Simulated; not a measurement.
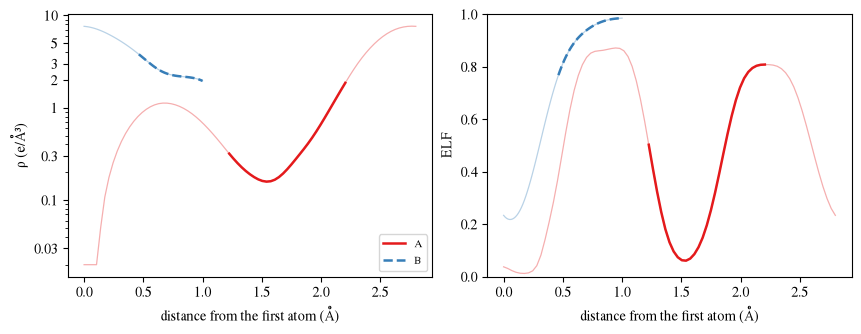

Figure. Cs2HO (slab). Valence pseudo-density and electron localisation function along straight lines between neighbouring atoms. Thin, pale parts lie inside the atomic spheres.

Not relaxed (largest force 1.4 eV/Å); spin-polarised.

The calculation used DFT PBE, scalar-relativistic, plane waves, PAW.

In a PAW calculation such maps are meaningful between the atoms, not at the nuclei.

```cif
data_structure
_symmetry_space_group_name_H-M 'P 1'
_symmetry_Int_Tables_number 1
_cell_length_a 5.3318
_cell_length_b 5.3318
_cell_length_c 22.3534
_cell_angle_alpha 90.000
_cell_angle_beta 90.000
_cell_angle_gamma 109.471
_cell_volume 599.13
loop_
_atom_site_label
_atom_site_type_symbol
_atom_site_fract_x
_atom_site_fract_y
_atom_site_fract_z
_atom_site_occupancy
Cs1 Cs 0.50000 0.50000 0.17894 1
Cs2 Cs 0.00000 0.00000 0.37370 1
O1 O 0.00000 0.00000 0.49896 1
H1 H 0.00000 0.00000 0.54369 1
```

Question: Which curve belongs to which contact (Cs–O and O–H)? The first atom named is at distance zero.

Answer: Curve A: Cs–O (2.80 Å): ρ is about 0.19 e/Å³ halfway, with its minimum of 0.16 e/Å³ about 1.5 Å from Cs; the ELF is about 0.15 at the midpoint (no localised pair shows between them). Curve B: O–H (1.00 Å): the density is about 3.5 e/Å³ at the midpoint; the ELF climbs to about 1 towards the hydrogen, as it does in any bond to H (an ordinary covalent bond to hydrogen).

The PBE single point behind this (4 atoms in its input) took 59 s of wall time on one thread of Arm Neoverse V1, with a peak memory of 0.66 GiB. The command was `dft run input.yaml --threads 1 --pin off --max-ram 3072MiB --backend cpu --events-out ev --progress --plain --runs-dir out`. The host was shared, so the time is rough. The program was a development build.
